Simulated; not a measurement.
## GaP (F-43m): optical mode 1 T2, doublet against strain, fitted and tested on a withheld row

System: GaP (F-43m), 1 P and 1 Ga in the cell. From the study “GaP (F-43m) under uniaxial strain along [001]”.

Method: DFT PBE, scalar-relativistic, plane waves, PAW; PAW set soft_1. Settings shared by all rows: cutoff 420 eV. With the field response the log warns that the k mesh is coarse for the force constants too, so the frequencies are to be taken as unconverged. These are harmonic frequencies at zero temperature: anharmonic shifts, linewidths and thermal expansion are left out. Only the zone centre was solved, so an instability at another wavevector cannot show here.

Without the LO-TO term; optical modes are counted from below at rest and tracked from member to member by their patterns, and modes that stay within 0.3 cm⁻¹ of each other stand once; labels, where given, are those at rest; the edges not held and the atoms are relaxed in each cell.

The table, with one value held back:

| strain (%) | optical mode 1 T2, doublet (cm⁻¹) |
| --- | --- |
| -4 | 350.49 |
| -3 | 349.29 |
| -2 | 347.90 |
| -1 | ? |
| 0 | 344.61 |
| 1 | 342.67 |
| 2 | 340.61 |
| 3 | 338.40 |
| 4 | 336.05 |

Choose a law, fit it, and give the withheld optical mode 1 T2, doublet (strain = -1 %).

**Law.** A mode that keeps its pattern shifts smoothly with strain, linearly at first; a cubic holds the slope and its change. In symbols, ω = c0 + c1 x + c2 x² + c3 x³, x in %, with optical mode 1 T2, doublet in cm⁻¹.

**Fit.** Least squares on 8 rows gives c0 = 344.591, c1 = -1.8295, c2 = -0.082725 and c3 = 0.0015464.

| strain (%) | computed | fit | computed − fit |
| --- | --- | --- | --- |
| -4 | 350.49 | 350.486 | 0.004 |
| -3 | 349.29 | 349.293 | -0.003 |
| -2 | 347.90 | 347.907 | -0.007 |
| 0 | 344.61 | 344.591 | 0.019 |
| 1 | 342.67 | 342.680 | -0.010 |
| 2 | 340.61 | 340.613 | -0.003 |
| 3 | 338.40 | 338.400 | 0.000 |
| 4 | 336.05 | 336.048 | 0.002 |

At zero strain the mode shifts by -1.83 cm⁻¹, or -0.531 %, for each percent of strain.

**Prediction.** At strain = -1 % the law predicts 346.336 cm⁻¹. The computed value is 346.33 cm⁻¹, within one unit of its last digit of the prediction. The row lies between fitted rows, so this is an interpolation. The miss is of the size of the rounding of the printed values.

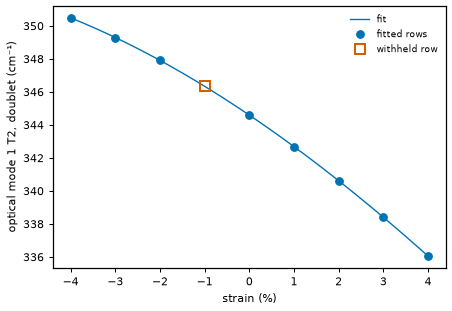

The rows, the fitted law and the withheld row.

Measured cost of this study's runs, whether or not they are used above (PBE, GaP, 2 atoms, cutoff 420 eV), all on 4 threads of Arm Neoverse V1, shared host:

| run | k-mesh | runs | wall time |
| --- | --- | --- | --- |
| cell relaxation | 8×8×8 | 1 | 2.5 s |
| cell relaxation | 12×12×12 | 9 | 2.8 to 9.9 s each |
| DFPT phonons | 12×12×12 | 9 | 32 s to 2.1 min each |

[Hosts, paths, dates, database ids (printed as entryN), source tags and the programs' standing remarks are cut or masked in the printed files.]
